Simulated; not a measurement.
**ESR parameters of Sr2Cu(PO4)2**

Aim: the g tensor that the resonance of Sr2Cu(PO4)2 should show, with the hyperfine coupling at the magnetic ion. Measured values stand at the end.

Main program and level: unnamed code; DFT, PBE+U, plane-wave PAW, PAW set soft_2, collinear spin, scalar-relativistic.

## (1) Set-up

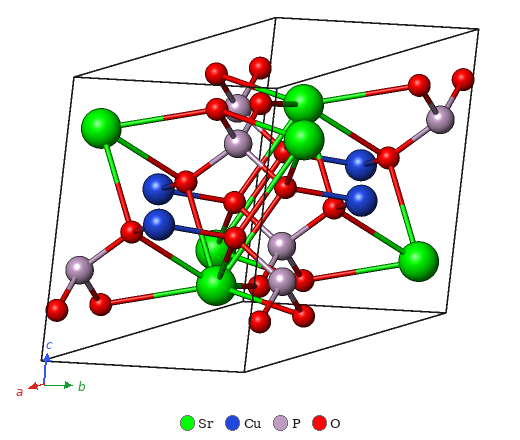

The starting structure, seen slightly off an axis (strontium green, copper blue, phosphorus pink, oxygen red). This picture shows the conventional cell, with its axes. Some periodic images of atoms are drawn too.

As a file:

```cif
data_structure
_symmetry_space_group_name_H-M 'P 1'
_symmetry_Int_Tables_number 1
_cell_length_a 6.3660
_cell_length_b 6.3660
_cell_length_c 6.6795
_cell_angle_alpha 104.952
_cell_angle_beta 104.952
_cell_angle_gamma 47.550
_cell_volume 191.63
loop_
_atom_site_label
_atom_site_type_symbol
_atom_site_fract_x
_atom_site_fract_y
_atom_site_fract_z
_atom_site_occupancy
Sr1 Sr 0.82943 0.82943 0.78330 1
Sr2 Sr 0.17057 0.17057 0.21670 1
Cu3 Cu 0.50000 0.50000 0.50000 1
P4 P 0.14249 0.14249 0.71013 1
P5 P 0.85751 0.85751 0.28987 1
O6 O 0.27130 0.27130 0.85846 1
O7 O 0.95032 0.95032 0.16765 1
O8 O 0.04968 0.04968 0.83235 1
O9 O 0.72870 0.72870 0.14154 1
O10 O 0.37585 0.88560 0.56350 1
O11 O 0.11440 0.62415 0.43650 1
O12 O 0.62415 0.11440 0.43650 1
O13 O 0.88560 0.37585 0.56350 1
```

The structure is a relaxed one from the Materials Project, so its cell can be off by a few per cent.

The primitive cell that is run holds one Cu ion, whose images are parallel to it.

## (2) The main run

One collinear run gives the spin density, also at the nuclei; a second pass then couples the two spin channels by spin-orbit coupling for several directions of the moment, which gives orbital moments and direction energies. U = 5 eV on Cu is meant to offset the tendency of semilocal functionals to spread the spin.

Input file input.yaml:

```yaml
crystal:
  lattice:
    - [5.825732, -2.566447, 0.0]
    - [5.825732, 2.566447, 0.0]
    - [-1.8832, 0.0, 6.408491]
  atoms:
    - { symbol: Sr, position: [0.829432, 0.829432, 0.783301] }
    - { symbol: Sr, position: [0.170568, 0.170568, 0.216699] }
    - { symbol: Cu, position: [0.5, 0.5, 0.5], spin: 1.0 }
    - { symbol: P, position: [0.142493, 0.142493, 0.710128] }
    - { symbol: P, position: [0.857507, 0.857507, 0.289872] }
    - { symbol: O, position: [0.271297, 0.271297, 0.858457] }
    - { symbol: O, position: [0.950318, 0.950318, 0.167651] }
    - { symbol: O, position: [0.049682, 0.049682, 0.832349] }
    - { symbol: O, position: [0.728703, 0.728703, 0.141543] }
    - { symbol: O, position: [0.375852, 0.885596, 0.563504] }
    - { symbol: O, position: [0.114404, 0.624148, 0.436496] }
    - { symbol: O, position: [0.624148, 0.114404, 0.436496] }
    - { symbol: O, position: [0.885596, 0.375852, 0.563504] }
magnetization:
  spin_polarized: true
kpoints:
  mp_grid: { grid: [3, 3, 3] }
scf:
  lower_state_search: "off"
  occupations: { method: fermi_dirac, width: 0.01 }
hamiltonian:
  xc: pbe
  hubbard: [{ species: Cu, l: d, u_eff: 5 }]
output:
  efg:
    contact_densities: true
    quadrupole_moments_barn: { Sr: 0.305, Cu: -0.22, O: -0.02558 }
  forces: true
  eigenstates:
    nscf_kmesh: { grid: [3, 3, 3] }
    top_band: c90
    magnetocrystalline_anisotropy:
      directions: [[1, 0, 0], [0, 1, 0], [0, 0, 1], [1, 1, 0], [1, 0, 1], [0, 1, 1]]
# [... lines on directions and stored grids left out ...]
```

Started as:

```sh
> dft run input.yaml --threads 4 --pin off --max-ram 8192MiB --backend cpu --events-out ev --progress --plain --runs-dir out
```

Numbers of over 12 decimals in the logs are rounded to 6 here.

Output:

```text
[...]
Sr: output.efg is read without spin–orbit coupling, which moves field gradients at and beside such atoms by some per cent and up to a factor of two; PAW files take it under magnetization.noncollinear and magnetization.spin_orbit
Engine: dft, aarch64-unknown-linux-gnu
Pseudopotentials: kind: paw
Pseudopotential: Sr, paw, valence charge 10, recommended cutoff 420 eV (normal), Sr.paw
Pseudopotential: Cu, paw, valence charge 19, recommended cutoff 420 eV (normal), Cu.paw
Pseudopotential: P, paw, valence charge 5, recommended cutoff 420 eV (normal), P.paw
Pseudopotential: O, paw, valence charge 6, recommended cutoff 420 eV (normal), O.paw
Functional definition: PBE
  parameter kappa = 0.804
  parameter beta = 0.066725
  exchange = pbe_x(kappa = kappa, mu = beta*pi^2/3)
  correlation = pbe_c(beta = beta)
Crystal: 13 atoms, lattice volume = 191.632 Å³
Basis set: ecut = 420 eV, 3747 PW (Γ), exchange–correlation on 90×90×90 points (8 copies of the dense FFT grid, shifted against one another)
Bands: 62, of which v1, the nominal top of the filled ones, is band 49 counted from 1 (48 counted from 0)
Symmetry: 4 space group operations
Space group: C2/m (ITA 12), of the structure as read, at distance tolerance 5.8e-5 Å
Magnetic group: BNS 12.58 (UNI 65), of the structure as read, at distance tolerance 5.8e-5 Å
k-points: 10 of 27
Non-local potential: Sr, projectors of the file, l = 0: 3, l = 1: 2, l = 2: 2
Non-local potential: Cu, projectors of the file, l = 0: 3, l = 1: 2, l = 2: 3, l = 3: 1
Non-local potential: P, projectors of the file, l = 0: 2, l = 1: 2, l = 2: 2
Non-local potential: O, projectors of the file, l = 0: 2, l = 1: 2, l = 2: 1
PAW form: soft (Blöchl's): semilocal exchange-correlation on the pseudo side does not see the compensation charge
PAW one-centre angular grid: Sr, 110 points (default); XC on 64 Gauss nodes
PAW one-centre angular grid: Cu, 590 points (default); XC on 64 Gauss nodes
PAW one-centre angular grid: P, 110 points (default); XC on 64 Gauss nodes
PAW one-centre angular grid: O, 110 points (default); XC on 64 Gauss nodes
Initial density: superposition of atomic densities (chi_scale 0.1, normalization cell, long waves kept (reshape's long-wave potential 0.03 eV rms))
Starting moments: Σ|m| = 1 μB on 1 of 13 sites
Initial wavefunctions: pseudopotential atomic-orbital guess
Functional: x = pbe(κ = 0.804, μ = 0.219515), c = pbe(β = 0.066725)
SCF iter   1: F=—  HF=-19779.341780 eV  |F-HF|=—  |Δ(HF+E_count)|=         —  Δρ=6.10e-2 (↑3.40e-2 ↓6.10e-2)  dr2=1.47e1  dr2_m=1.38e0  M=0.553 μB ∫|m|=0.583 μB  β_m=0.30  ethr=3.10e-3  ⟨swp⟩=9.9  Hψ=7033  notcnv=0  defer=23
preconditioner: auto → Resta (q_TF=auto, 2.436 Å⁻¹)  ε∞=3.8  [insulator: Δε(μ)=0.046 eV  Ē_g=14.683 eV  σ=0.010 eV  W_gap=0.68  n_scr=40 (ndim 8)  ℏωp=24.7 eV  f_vac=0.061  D(μ)=5.70/eV (n_scr^D=40)  ε∞_Penn≈3.8]
spin=Collinear: Resta preconditioning applied to the charge; magnetization (m = ρ↑ − ρ↓) channel mixes plain (no charge-response kernel on spin).
SCF iter   2: F=—  HF=-19776.739587 eV  |F-HF|=—  |Δ(HF+E_count)|=    2.60e0  Δρ=2.58e-2 (↑2.54e-2 ↓2.58e-2)  dr2=5.59e0  dr2_m=1.59e-1  M=0.997 μB ∫|m|=1.044 μB  β_m=0.30  ethr=3.10e-3  ⟨swp⟩=3.5  Hψ=2681  notcnv=0  defer=131
SCF iter   3: F=—  HF=-19775.729134 eV  |F-HF|=—  |Δ(HF+E_count)|=    1.01e0  Δρ=1.72e-2 (↑1.35e-2 ↓1.72e-2)  dr2=1.75e0  dr2_m=9.44e-2  M=1.000 μB ∫|m|=1.049 μB  β_m=0.30  ethr=3.10e-3  ⟨swp⟩=3.6  Hψ=2198  notcnv=0  defer=128
SCF iter   4: F=—  HF=-19775.462481 eV  |F-HF|=—  |Δ(HF+E_count)|=   2.67e-1  Δρ=9.28e-3 (↑7.48e-3 ↓9.28e-3)  dr2=3.90e-1  dr2_m=3.40e-2  M=1.000 μB ∫|m|=1.066 μB  β_m=0.30  ethr=1.80e-3  ⟨swp⟩=4.5  Hψ=2389  notcnv=0  defer=135
SCF iter   5: F=—  HF=-19775.530404 eV  |F-HF|=—  |Δ(HF+E_count)|=   6.79e-2  Δρ=5.83e-3 (↑4.62e-3 ↓5.83e-3)  dr2=1.39e-1  dr2_m=2.09e-2  M=1.000 μB ∫|m|=1.071 μB  β_m=1.00  ethr=4.02e-4  ⟨swp⟩=4.8  Hψ=2256  notcnv=0  defer=140
SCF iter   6: F=—  HF=-19775.574381 eV  |F-HF|=—  |Δ(HF+E_count)|=   4.40e-2  Δρ=1.83e-3 (↑1.43e-3 ↓1.83e-3)  dr2=1.51e-2  dr2_m=4.78e-4  M=1.000 μB ∫|m|=1.089 μB  β_m=0.30  ethr=1.43e-4  ⟨swp⟩=4.0  Hψ=1996  notcnv=0  defer=140
SCF iter   7: F=—  HF=-19775.608122 eV  |F-HF|=—  |Δ(HF+E_count)|=   3.37e-2  Δρ=8.60e-4 (↑8.60e-4 ↓8.03e-4)  dr2=3.73e-3  dr2_m=3.16e-4  M=1.000 μB ∫|m|=1.090 μB  β_m=1.00  ethr=1.55e-5  ⟨swp⟩=4.2  Hψ=2634  notcnv=0  defer=143
SCF iter   8: F=—  HF=-19775.630723 eV  |F-HF|=—  |Δ(HF+E_count)|=   2.26e-2  Δρ=7.63e-4 (↑7.63e-4 ↓4.91e-4)  dr2=1.79e-3  dr2_m=8.12e-5  M=1.000 μB ∫|m|=1.092 μB  β_m=1.00  ethr=3.85e-6  ⟨swp⟩=4.0  Hψ=2385  notcnv=0  defer=143
SCF iter   9: F=—  HF=-19775.643191 eV  |F-HF|=—  |Δ(HF+E_count)|=   1.25e-2  Δρ=1.12e-3 (↑2.87e-4 ↓1.12e-3)  dr2=1.76e-3  dr2_m=7.13e-4  M=1.000 μB ∫|m|=1.092 μB  β_m=1.00  ethr=1.84e-6  ⟨swp⟩=3.1  Hψ=1758  notcnv=0  defer=143
SCF iter  10: F=—  HF=-19775.651053 eV  |F-HF|=—  |Δ(HF+E_count)|=   7.86e-3  Δρ=7.12e-4 (↑1.36e-4 ↓7.12e-4)  dr2=1.16e-3  dr2_m=1.59e-4  M=1.000 μB ∫|m|=1.091 μB  β_m=1.00  ethr=1.82e-6  ⟨swp⟩=3.1  Hψ=2033  notcnv=0  defer=143
[...]
Mixer restart at iter 11: flushing history
spin-set hold released at iteration 11 (site moments contracting): the magnetisation degrees of freedom join the quasi-Newton model from the next iteration; the mixer history was flushed
SCF iter  12: F=—  HF=-19775.659976 eV  |F-HF|=—  |Δ(HF+E_count)|=   3.60e-3  Δρ=8.14e-4 (↑1.03e-4 ↓8.14e-4)  dr2=1.29e-3  dr2_m=3.10e-4  M=1.000 μB ∫|m|=1.090 μB  β_m=0.44  ethr=1.20e-6  ⟨swp⟩=2.0  Hψ=1955  notcnv=0  defer=143
SCF iter  13: F=—  HF=-19775.665157 eV  |F-HF|=—  |Δ(HF+E_count)|=   5.18e-3  Δρ=4.81e-4 (↑1.92e-4 ↓4.81e-4)  dr2=4.28e-4  dr2_m=1.64e-4  M=1.000 μB ∫|m|=1.089 μB  β_m=0.67  ethr=1.20e-6  ⟨swp⟩=3.2  Hψ=2394  notcnv=0  defer=143
SCF iter  14: F=—  HF=-19775.665316 eV  |F-HF|=—  |Δ(HF+E_count)|=   1.58e-4  Δρ=3.21e-4 (↑1.45e-4 ↓3.21e-4)  dr2=2.16e-4  dr2_m=1.64e-5  M=1.000 μB ∫|m|=1.087 μB  β_m=0.56  ethr=4.41e-7  ⟨swp⟩=2.9  Hψ=2463  notcnv=0  defer=143
SCF iter  15: F=—  HF=-19775.665292 eV  |F-HF|=—  |Δ(HF+E_count)|=   2.39e-5  Δρ=3.80e-5 (↑3.46e-5 ↓3.80e-5)  dr2=8.88e-6  dr2_m=4.17e-7  M=1.000 μB ∫|m|=1.088 μB  β_m=0.68  ethr=2.22e-7  ⟨swp⟩=2.1  Hψ=2100  notcnv=0  defer=143
SCF iter  16: F=—  HF=-19775.665281 eV  |F-HF|=—  |Δ(HF+E_count)|=   1.08e-5  Δρ=4.80e-5 (↑3.27e-5 ↓4.80e-5)  dr2=7.31e-6  dr2_m=2.77e-7  M=1.000 μB ∫|m|=1.087 μB  β_m=0.75  ethr=9.16e-9  ⟨swp⟩=2.7  Hψ=1893  notcnv=0  defer=143
SCF iter  17: F=—  HF=-19775.665281 eV  |F-HF|=—  |Δ(HF+E_count)|=   2.05e-7  Δρ=1.21e-5 (↑1.09e-5 ↓1.21e-5)  dr2=7.61e-7  dr2_m=1.88e-8  M=1.000 μB ∫|m|=1.087 μB  β_m=0.67  ethr=7.54e-9  ⟨swp⟩=2.0  Hψ=1795  notcnv=0  defer=143
iter 18 did not close the SCF: its close was put off for a magnetic moment that had not settled (scf_convergence_deferred on its scf_iter line)
SCF iter  18: F=-19775.665281 eV  HF=-19775.665281 eV  |F-HF|=5.52e-8  |Δ(HF+E_count)|=   4.49e-8  Δρ=4.65e-6 (↑2.27e-6 ↓4.65e-6)  dr2=8.40e-8  dr2_m=5.59e-9  M=1.000 μB ∫|m|=1.087 μB  β_m=0.84  ethr=1.03e-10  ⟨swp⟩=24.2  Hψ=12924  notcnv=0
SCF iter  19: F=-19775.665281 eV  HF=-19775.665281 eV  |F-HF|=1.74e-8  |Δ(HF+E_count)|=   8.17e-8  Δρ=2.46e-6 (↑2.36e-6 ↓2.46e-6)  dr2=3.57e-8  dr2_m=2.78e-10  M=1.000 μB ∫|m|=1.087 μB  ethr=8.66e-11  ⟨swp⟩=8.1  Hψ=8605  notcnv=0
SCF 1 converged in 19 iterations: F = -19775.665281 eV  dr2 = 3.57e-8
  greatest PAW one-centre occupation: 1.000 electrons in one spin orbital (limit 2), on the Cu atom at site 2 (counted from 0), in its partial waves of l = 0
NSCF: frozen V_eff on 10 k-points
Magnetocrystalline anisotropy: 0 of 10 k-points coupled
Magnetocrystalline anisotropy: 10 of 10 k-points coupled
SCF converged after 19 iterations
Magnetization: 1.0000 μB (49.0000 up, 48.0000 down)
Absolute magnetization: 1.0729 μB (∫|ρ↑−ρ↓|, with the PAW one-centre terms)
Spin contamination: 0.0009 ħ² per cell (⟨S²⟩ above its minimum at these occupations)
Per-site moments (μB) at R_I (Å): [(9.790376203430792e-5, 1.028675), (9.790376203430717e-5, 1.028675), (0.657945, 0.809068), (0.00122353, 0.630147), (0.00122353, 0.630147), (0.014956, 0.638436), (0.000760139, 0.630147), (0.000760139, 0.630147), (0.014956, 0.638436), (0.059437, 0.650306), (0.059437, 0.650306), (0.059437, 0.650306), (0.059437, 0.650306)]
Free energy (F): -19775.665281 eV
Harris-Foulkes:  -19775.665281 eV  (|F-HF|=1.74e-8)
Internal energy: -19775.665281 eV  (E = F + TS)
E sigma→0 (E₀):  -19775.665281 eV
Fermi energy:    5.814781 eV
[...]
--- Forces (eV/Å), atoms counted from 1 ---
  atom   1  Sr    -0.01441509     0.00000000    -0.00839853
  atom   2  Sr     0.01441509     0.00000000     0.00839853
  atom   3  Cu     0.00000000     0.00000000     0.00000000
  atom   4  P      0.08396942     0.00000000    -0.03647790
  atom   5  P     -0.08396942     0.00000000     0.03647790
  atom   6  O      0.03440747     0.00000000     0.02868080
  atom   7  O      0.09903191     0.00000000    -0.07011145
  atom   8  O     -0.09903191     0.00000000     0.07011145
  atom   9  O     -0.03440747     0.00000000    -0.02868080
  atom  10  O      0.03421982     0.00205688    -0.02046412
  atom  11  O     -0.03421982     0.00205688     0.02046412
  atom  12  O     -0.03421982    -0.00205688     0.02046412
  atom  13  O      0.03421982    -0.00205688    -0.02046412
  max |Σ_I F_I| component: 6.94e-18 eV/Å
--- PAW observables at the nuclei: V_zz in 10²¹ V/m², potentials from the cell's mean, atoms counted from 1 ---
[...]
atom   2  Sr V_zz =    -4.856219   η = 0.3595   by run symmetry: allowed   C_q = -35.8140 MHz
            electrostatic potential = -5507.511749 V   contact ρ = 401061.330947 e/Å³   contact ρ_s (e/Å³): all electrons -0.022419, valence -0.022368
  atom   3  Cu V_zz =    -8.910055   η = 0.1120   by run symmetry: allowed   C_q = +47.3977 MHz
            electrostatic potential = -3751.709369 V   contact ρ = 147548.209205 e/Å³   contact ρ_s (e/Å³): all electrons -1.576255, valence +0.593690
[...]
atom  10  O  V_zz =    +8.816001   η = 0.5554   by run symmetry: allowed   C_q = -5.4529 MHz
            electrostatic potential = -621.016963 V   contact ρ = 2156.469911 e/Å³   contact ρ_s (e/Å³): all electrons +0.482849, valence +0.578433
  atom  11  O  V_zz =    +8.816001   η = 0.5554   by run symmetry: allowed   C_q = -5.4529 MHz
            electrostatic potential = -621.016963 V   contact ρ = 2156.469911 e/Å³   contact ρ_s (e/Å³): all electrons +0.482849, valence +0.578433
  atom  12  O  V_zz =    +8.816001   η = 0.5554   by run symmetry: allowed   C_q = -5.4529 MHz
            electrostatic potential = -621.016963 V   contact ρ = 2156.469911 e/Å³   contact ρ_s (e/Å³): all electrons +0.482849, valence +0.578433
  atom  13  O  V_zz =    +8.816001   η = 0.5554   by run symmetry: allowed   C_q = -5.4529 MHz
            electrostatic potential = -621.016963 V   contact ρ = 2156.469911 e/Å³   contact ρ_s (e/Å³): all electrons +0.482849, valence +0.578433
--- Band table (eV; the first three rows and the last of 20) ---
[...]
Occupation matrices written to <dir>
```

It took 61 s on 4 threads of Arm Neoverse V1, shared host; peak memory 1.1 GiB.

The cell carries 1.00 μB, S = 1/2 on each ion. Cu (atom 3) has 4 O at 1.96 Å round it and 0.66 μB in its sphere.

From the anisotropy table, summed over the spheres:

```tsv
direction	energy (meV)	orbital moment (μB)	on atom 3 (μB)
[1 0 0]	0.0000	0.0448	0.0467
[0 1 0]	-0.0957	0.0335	0.0361
[0 0 1]	0.5481	0.1041	0.1106
[1 1 0]	-0.0479	0.0392	0.0414
[1 0 1]	0.0327	0.0499	0.0517
[0 1 1]	0.2258	0.0688	0.0733
```

With g(n) = 2.0023 + L(n)/S, L and S summed over the cell's ions (S = 1/2), fitted to a symmetric tensor and averaged over the point group, the principal values are:

```tsv
g	axis x	axis y	axis z
2.0694	0.00	1.00	0.00
2.0742	0.94	0.00	0.34
2.2283	-0.34	0.00	0.94
```

For S = 1/2 there is no zero-field splitting, so the direction energies aren't used.

Contact couplings, A_iso = (4μ₀/3h) μB g_N μN ρ_s(0)/2S, with the ion's S:

```tsv
atom	nucleus	atoms with this value	A_iso (MHz)
3	⁶³Cu	1	-276.8
10	¹⁷O	4	-43.3
4	³¹P	2	3.3
6	¹⁷O	2	-1.7
7	¹⁷O	2	0.7
1	⁸⁷Sr	2	0.6
```

The ion's own value rests on core polarisation and comes out too small in this program at this level.

(Part 1 of 2 ends here.)

[Logs are printed without paths, hosts, clocks, repeated set-up lines and the standing remarks that a program may print on its own settings, such as how far it seeks lower states.]

[Hosts, paths, dates, database ids (printed as entryN), source tags and the programs' standing remarks are cut or masked in the printed files.]

[A later check with an all-electron program, on Mn²⁺ in one crystal, gave about the same coupling, so for Mn the shortfall against experiment is probably not the program's treatment of the core; other ions were not checked so.]
